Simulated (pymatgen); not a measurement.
# Powder pattern of YVO₄

YVO₄, tetragonal, space group I4₁/amd (No. 141), a = 7.100 Å and c = 6.270 Å. This is a computed pattern, not a measured one: kinematic neutron intensities for neutrons of 2.0775 Å from 0° to 90°, with the atoms at rest, nuclear scattering alone. Lines under 0.5 % of the strongest are left out.

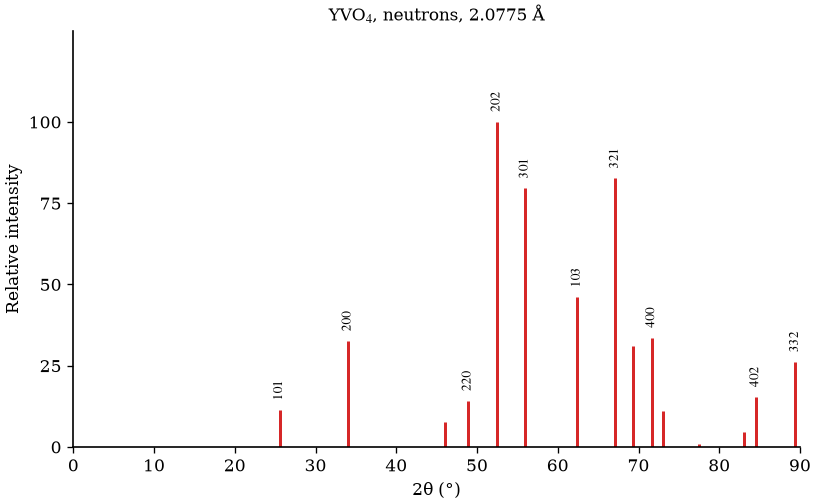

The strongest line is (202) at 2θ = 52.47°, which by Bragg's law belongs to a spacing of 2.350 Å. The next strongest, (321) at 67.13°, reaches 83 % of it. No line with an odd h + k + l appears, since the cell is body-centred. Eight lines reach a fifth of the strongest: (200), (202), (301), (103), (321), (312), (400) and (332). In a cubic cell (400) and (004) would coincide; here they stand at 71.64° and 83.01°, since c falls short of a by 11.7 %.

The nine strongest lines:

| 2θ (°) | d (Å) | hkl | planes | relative intensity |
| --- | --- | --- | --- | --- |
| 34.03 | 3.550 | 200 | 4 | 32 |
| 52.47 | 2.350 | 202 | 8 | 100 |
| 55.96 | 2.214 | 301 | 8 | 80 |
| 62.41 | 2.005 | 103 | 8 | 46 |
| 67.13 | 1.879 | 321 | 16 | 83 |
| 69.37 | 1.825 | 312 | 16 | 31 |
| 71.64 | 1.775 | 400 | 4 | 34 |
| 84.52 | 1.545 | 402 | 8 | 15 |
| 89.44 | 1.476 | 332 | 8 | 26 |

Run time: 1.5 s on 1 thread of Arm Neoverse V1, shared host (pymatgen, neutron powder pattern, YVO4).
